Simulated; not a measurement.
# Co: single-point calculation

- system: Co (P6₃/mmc, 2 atoms in the cell)
- method: DFT PBE, scalar-relativistic, plane waves, PAW, PAW set soft_1, spin-polarised

The structure derives from an entry of the Crystallography Open Database. Figures and captions count atoms from 1; the log counts them from 0 in places.

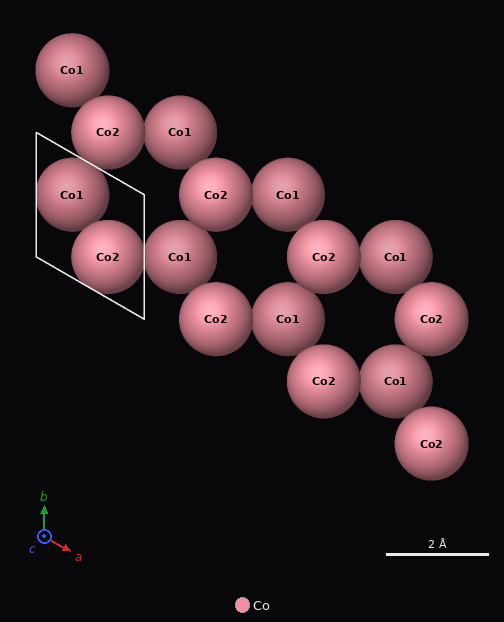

The input geometry (spheres-only view of the cell of the calculation, repeated 4 × 2 × 1, along the c axis; atoms are numbered from 1 in the order of the input). An atom can appear more than once, as a periodic image.

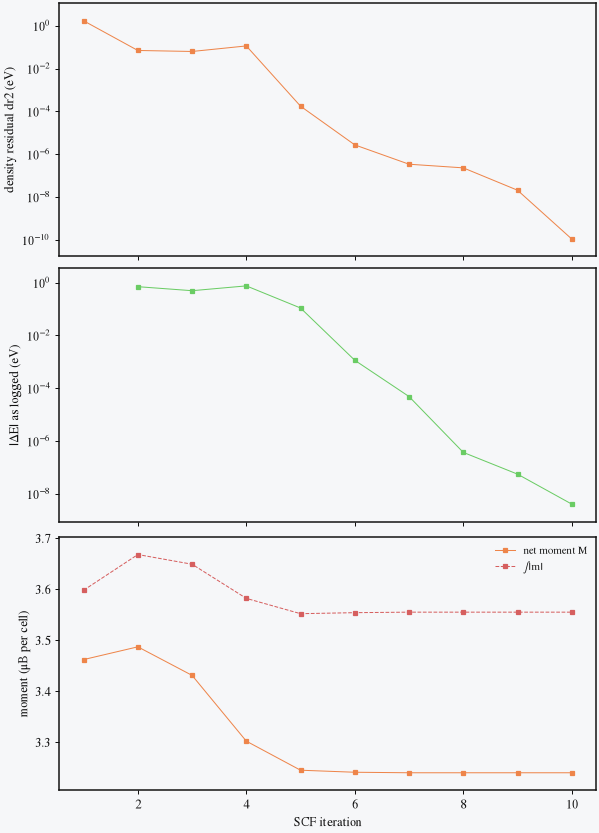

Convergence of the self-consistent field: density residual dr2, size of the energy change and magnetic moment against the SCF iteration. The residual falls almost steadily, with no more than small rises. The net moment goes from 3.5 to 3.2 μB per cell.

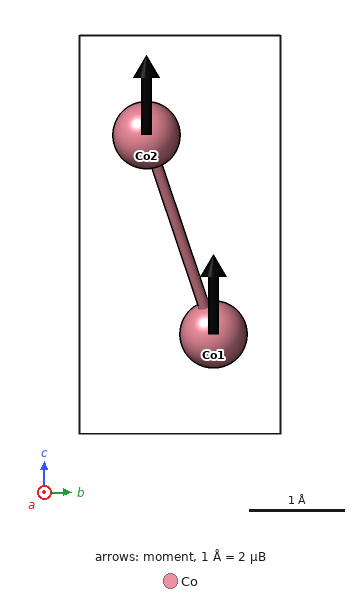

Magnetic moments of the sites as black arrows (ball-and-stick view of the cell of the calculation, along the a axis; atoms are numbered from 1 in the order of the input); small moments hardly show. The run is collinear, so the axis drawn is arbitrary. Site moments: Co1, Co2 (1.69 μB). They are counted near the atoms and needn't add up to the moment of the cell.

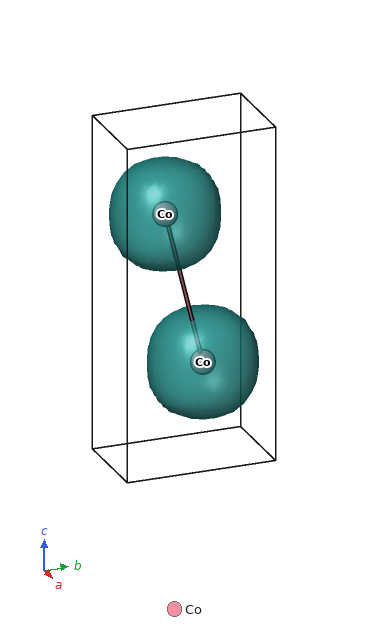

Isosurfaces of the spin density (up minus down) at +0.2 (teal) and −0.2 e/Å³ (pink), seen slightly off an axis. Sticks mark near contacts. The outline is the cell set on symmetry axes. The cell of the calculation (2 atoms) carries 3.2 μB net. Only one sign reaches the isovalue. The fields are those of the smooth PAW valence density.

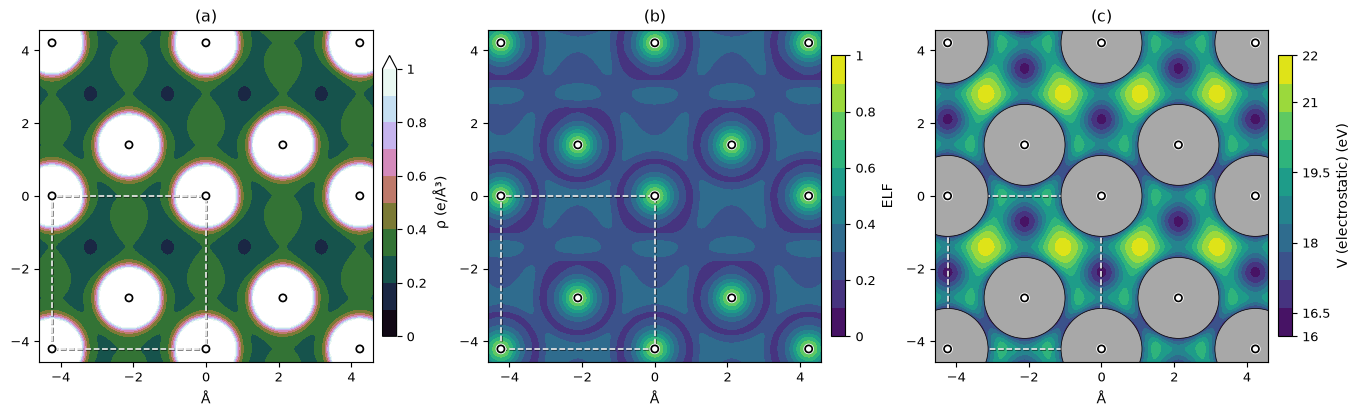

(a) valence electron density; (b) electron localisation function; (c) electrostatic potential energy of an electron on the (110) plane of the conventional cell. Circles mark the nuclei in the plane (Co). Grey discs, where drawn, cover atomic cores. Co–Co (2.54 Å): ρ is about 0.32 e/Å³ halfway; the ELF is about 0.25 at the midpoint; no shared electron pair. Away from the nuclei the density in this plane falls to 0.19 e/Å³ at its lowest. The strong features right at Co lie inside the PAW spheres (semicore, d or f shells) and say nothing about bonding. Outside the cores the potential energy rises away from the atoms and is highest about 1.8 Å from the nearest atoms; outside the discs it spans about 5 eV, and its zero is arbitrary.

These pictures come from the run below.

### Input
```yaml
crystal:
  lattice:
    - [2.4435, 0.0, 0.0]
    - [-1.22175, 2.1161330741, 0.0]
    - [0.0, 0.0, 4.1936]
  atoms:
    - { symbol: Co, position: [0.3333333333, 0.6666666667, 0.25], spin: 1.86 }
    - { symbol: Co, position: [0.6666666667, 0.3333333333, 0.75], spin: 1.86 }
basis:
  ecutwfc: 520.0
kpoints:
  mp_grid: { grid: [21, 21, 12] }
hamiltonian:
  xc: pbe
  pseudopotentials: { kind: paw, paw: { folder: soft_1 } }
scf:
  occupations: { method: gaussian, width: 0.15 }
output:
  forces: true
  stress: true
  eigenvalues: true
  populations: true
  write_density: true
  write_potential: true
  elf: true
  volumetric_format: npy
magnetization:
  spin_polarized: true
```

Run as:
```bash
dft run input.yaml --threads 2 --pin off --max-ram 4096MiB --backend cpu --events-out ev --progress --plain --runs-dir out
```

### What the program printed
```
Engine: dft, aarch64-unknown-linux-gnu
Pseudopotentials: kind: paw
Pseudopotential: Co, paw, valence charge 17, recommended cutoff 420 eV (normal), [file]
Functional definition: PBE
  parameter kappa = 0.804
  parameter beta = 0.06672455060314922
  exchange = pbe_x(kappa = kappa, mu = beta*pi^2/3)
  correlation = pbe_c(beta = beta)
Crystal: 2 atoms, lattice volume = 21.684 Å³
Basis set: ecut = 520 eV, 597 PW (Γ), exchange–correlation on 40×40×64 points (8 copies of the dense FFT grid, shifted against one another)
Bands: 23, of which v1, the nominal top of the filled ones, is band 17 counted from 1 (16 counted from 0)
Symmetry: 24 space group operations
Space group: P63/mmc (ITA 194), of the structure as read, at distance tolerance 2.8e-5 Å
Magnetic group: BNS 194.263 (UNI 1493), of the structure as read, at distance tolerance 2.8e-5 Å
k-points: 336 of 5292
Non-local potential: Co, projectors of the file, l = 0: 3, l = 1: 2, l = 2: 3, l = 3: 1
PAW form: soft (Blöchl's): semilocal exchange-correlation on the pseudo side does not see the compensation charge
PAW one-centre angular grid: Co, 590 points (default); XC on 64 Gauss nodes
Initial density: superposition of atomic densities (chi_scale 0.1, normalization cell)
Starting moments: Σ|m| = 3.72 μB on 2 of 2 sites
Initial wavefunctions: pseudopotential atomic-orbital guess
Functional: x = pbe(κ = 0.804, μ = 0.2195149727645171), c = pbe(β = 0.06672455060314922)
SCF iter   1: F=—  HF=-10251.623749 eV  |F-HF|=—  |Δ(HF+E_count)|=         —  Δρ=7.92e-2 (↑2.90e-2 ↓7.92e-2)  dr2=1.70e0  dr2_m=1.46e-1  M=3.462 μB ∫|m|=3.598 μB  β_m=0.30  ethr=3.10e-3  ⟨swp⟩=5.5  Hψ=59107  notcnv=0
Mixer restart at iter 1: flushing history
preconditioner: auto → none  [metal: Δε(μ)=0.004 eV  Ē_g=9.165 eV  σ=0.150 eV  W_gap=0.01  n_scr=2 (ndim 8)  ℏωp=33.8 eV  f_vac=0.000  D(μ)=1.90/eV (n_scr^D=22)  sad-step TF]
SCF iter   2: F=—  HF=-10250.916842 eV  |F-HF|=—  |Δ(HF+E_count)|=   7.07e-1  Δρ=2.89e-2 (↑2.86e-2 ↓2.89e-2)  dr2=7.00e-2  dr2_m=1.32e-1  M=3.487 μB ∫|m|=3.668 μB  β_m=0.33  ethr=3.10e-3  ⟨swp⟩=3.0  Hψ=29222  notcnv=0  defer=782
SCF iter   3: F=—  HF=-10251.414901 eV  |F-HF|=—  |Δ(HF+E_count)|=   4.98e-1  Δρ=2.93e-2 (↑2.93e-2 ↓9.34e-3)  dr2=6.28e-2  dr2_m=4.87e-2  M=3.431 μB ∫|m|=3.649 μB  β_m=0.63  ethr=2.06e-4  ⟨swp⟩=2.1  Hψ=20882  notcnv=0  defer=782
SCF iter   4: F=—  HF=-10252.172853 eV  |F-HF|=—  |Δ(HF+E_count)|=   7.58e-1  Δρ=1.58e-2 (↑1.58e-2 ↓1.46e-2)  dr2=1.14e-1  dr2_m=1.59e-3  M=3.302 μB ∫|m|=3.582 μB  β_m=0.81  ethr=1.85e-4  ⟨swp⟩=2.4  Hψ=26726  notcnv=0  defer=784
SCF iter   5: F=—  HF=-10252.283240 eV  |F-HF|=—  |Δ(HF+E_count)|=   1.10e-1  Δρ=1.71e-3 (↑1.71e-3 ↓7.46e-4)  dr2=1.75e-4  dr2_m=2.92e-4  M=3.245 μB ∫|m|=3.552 μB  β_m=0.91  ethr=1.85e-4  ⟨swp⟩=2.1  Hψ=26274  notcnv=0  defer=725
SCF iter   6: F=—  HF=-10252.284394 eV  |F-HF|=—  |Δ(HF+E_count)|=   1.15e-3  Δρ=3.59e-4 (↑2.56e-4 ↓3.59e-4)  dr2=2.73e-6  dr2_m=1.68e-5  M=3.241 μB ∫|m|=3.554 μB  β_m=0.95  ethr=5.16e-7  ⟨swp⟩=2.0  Hψ=30501  notcnv=0  defer=688
SCF iter   7: F=—  HF=-10252.284443 eV  |F-HF|=—  |Δ(HF+E_count)|=   4.87e-5  Δρ=2.75e-5 (↑2.11e-5 ↓2.75e-5)  dr2=3.42e-7  dr2_m=1.27e-8  M=3.240 μB ∫|m|=3.555 μB  β_m=0.93  ethr=8.02e-9  ⟨swp⟩=2.1  Hψ=27256  notcnv=0  defer=688
SCF iter   8: F=—  HF=-10252.284443 eV  |F-HF|=—  |Δ(HF+E_count)|=   3.73e-7  Δρ=2.85e-5 (↑1.27e-5 ↓2.85e-5)  dr2=2.31e-7  dr2_m=1.27e-8  M=3.240 μB ∫|m|=3.555 μB  β_m=0.97  ethr=1.01e-9  ⟨swp⟩=2.0  Hψ=20541  notcnv=0  defer=688
SCF iter   9: F=—  HF=-10252.284443 eV  |F-HF|=—  |Δ(HF+E_count)|=   5.60e-8  Δρ=7.29e-6 (↑5.28e-6 ↓7.29e-6)  dr2=2.09e-8  dr2_m=2.73e-10  M=3.240 μB ∫|m|=3.555 μB  β_m=0.98  ethr=6.80e-10  ⟨swp⟩=2.1  Hψ=19987  notcnv=0  defer=688
SCF iter  10: F=-10252.284443 eV  HF=-10252.284443 eV  |F-HF|=9.46e-11  |Δ(HF+E_count)|=   4.10e-9  Δρ=7.46e-7 (↑2.12e-7 ↓7.46e-7)  dr2=1.10e-10  dr2_m=1.58e-11  M=3.240 μB ∫|m|=3.555 μB  ethr=6.14e-11  ⟨swp⟩=8.3  Hψ=92783  notcnv=0
SCF 1 converged in 10 iterations: F = -10252.284443 eV  dr2 = 1.10e-10
  greatest PAW one-centre occupation: 1.001 electrons in one spin orbital (limit 2), on the Co atom at site 1 (counted from 0), in its partial waves of l = 1
SCF converged after 10 iterations
Magnetization: 3.2401 μB (18.6201 up, 15.3799 down)
Absolute magnetization: 3.5589 μB (∫|ρ↑−ρ↓|, with the PAW one-centre terms)
Spin contamination: 0.0544 ħ² per cell (⟨S²⟩ above its minimum at these occupations)
Per-site moments (μB) at R_I (Å): [(1.6937255199048995, 1.007943749988741), (1.6937255199048993, 1.007943749988741)]
Free energy (F): -10252.284443 eV
Harris-Foulkes:  -10252.284443 eV  (|F-HF|=9.46e-11)
Internal energy: -10252.262734 eV  (E = F + TS)
E sigma→0 (E₀):  -10252.273589 eV
Entropy (-TS):   -0.021709 eV (-10.855 meV/atom)
Fermi energy:    18.756117 eV
--- Per-component energies (eV) ---
  E_band       = -487.442604
  E_kinetic    = 583.510801
  E_local      = -5303.616605  (includes V_loc(G=0)·N_el)
  E_nonlocal   = 869.400834
  E_hartree    = 2354.886424
  E_xc         = -184.540874
  E_vxc        = -237.530594  (∫ρ·V_xc dr)
  E_paw        = -3143.340910  (= ΣΔE_a)
  E_vpaw       = -1108.978717  (= ΣTr[D̂ρ^β])
  E_aug_tail   = -0.000144  (compensation charges beyond the density's cutoff)
  E_ewald      = -5428.562260
  E_smearing   = -0.021709  (= −TS)
  E_closure    = 0.000000  (closes the sum)
  Σ components = -10252.284443   (vs F -10252.284443, Δ=0.00e0)
--- Forces (eV/Å), atoms counted from 1 ---
  atom   1  Co     0.00000000    -0.00000000     0.00000000
  atom   2  Co    -0.00000000     0.00000000    -0.00000000
  max |Σ_I F_I| component: 1.39e-17 eV/Å
--- Stress (GPa, compression-positive) ---
        6.991433       0.000000      -0.000000
        0.000000       6.991433      -0.000000
       -0.000000      -0.000000     -10.388916
  P = ⅓ Tr σ = 1.1980 GPa (11.980 kbar)
--- Band table (eV; the first three rows and the last of 672) ---
  k-point 0 ↑: bands = ["-77.3634", "-77.3195", "-40.7634", "-40.4848", "-40.4390", "-40.4390", "-40.4052", "-40.4052", "9.6866", "13.4452", "15.7942", "16.1415", "16.1415", "16.3931", "16.3931", "16.9449", "16.9449", "17.8393", "17.8393", "17.9121", "24.1764", "41.2664", "42.0938"]
  k-point 1 ↑: bands = ["-77.3627", "-77.3203", "-40.7587", "-40.4896", "-40.4384", "-40.4384", "-40.4058", "-40.4058", "9.7511", "13.4221", "15.7801", "16.1318", "16.1318", "16.3800", "16.3800", "16.9747", "16.9747", "17.6629", "17.8337", "17.8337", "24.5629", "41.0702", "41.5986"]
  k-point 2 ↑: bands = ["-77.3605", "-77.3225", "-40.7450", "-40.5037", "-40.4367", "-40.4367", "-40.4075", "-40.4075", "9.9429", "13.3386", "15.7401", "16.1099", "16.1099", "16.3432", "16.3432", "17.0555", "17.0555", "17.0822", "17.8153", "17.8153", "25.5677", "39.7227", "41.4139"]
  k-point 335 ↓: bands = ["-75.2162", "-75.2162", "-38.6763", "-38.6763", "-38.6327", "-38.6327", "-38.4785", "-38.4785", "16.1511", "16.1511", "16.2363", "16.2363", "16.9305", "16.9305", "18.4548", "18.4548", "19.8123", "19.8123", "25.3329", "25.3329", "26.8902", "26.8902", "29.0846"]
--- Löwdin populations: 2 sites ---
  site symbol       q [e]    m [muB]
     0     Co     16.7779     1.6840
     1     Co     16.7779     1.6840
  spilling = 0.013064 (of n_electrons = 34.000000)
```

### File populations.tsv
```
# site	symbol	l	j	q_up	q_dn
# orbitals = lowdin
# n_electrons = 34.000000
# spilling = 0.013064
0	Co	0_3S	-	0.998908	0.999023
0	Co	0_4S	-	0.460642	0.498260
0	Co	1_3P	-	2.998450	2.998404
0	Co	2_3D	-	4.772943	3.051274
1	Co	0_3S	-	0.998908	0.999023
1	Co	0_4S	-	0.460642	0.498260
1	Co	1_3P	-	2.998450	2.998404
1	Co	2_3D	-	4.772943	3.051274
```

### Summary

- outcome: converged
- space group (tolerance 0.01 Å): P6₃/mmc (194)
- electrons treated: 34
- free energy: −10252.2844 eV
- Fermi energy: 18.756 eV
- gap on the k-point mesh: none (metallic)
- net moment of the cell: 3.24 μB
- integrated absolute moment: 3.56 μB
- pressure: 1.20 GPa
- largest force (length of the vector): under 0.001 eV/Å
- hardware: 2 threads of Arm Neoverse N1, 98 GiB of memory available, shared host
- wall time: 33 s (CPU time 62 s)
- peak memory: 0.57 GiB

### Remarks

The electronic state found may not be the lowest one.
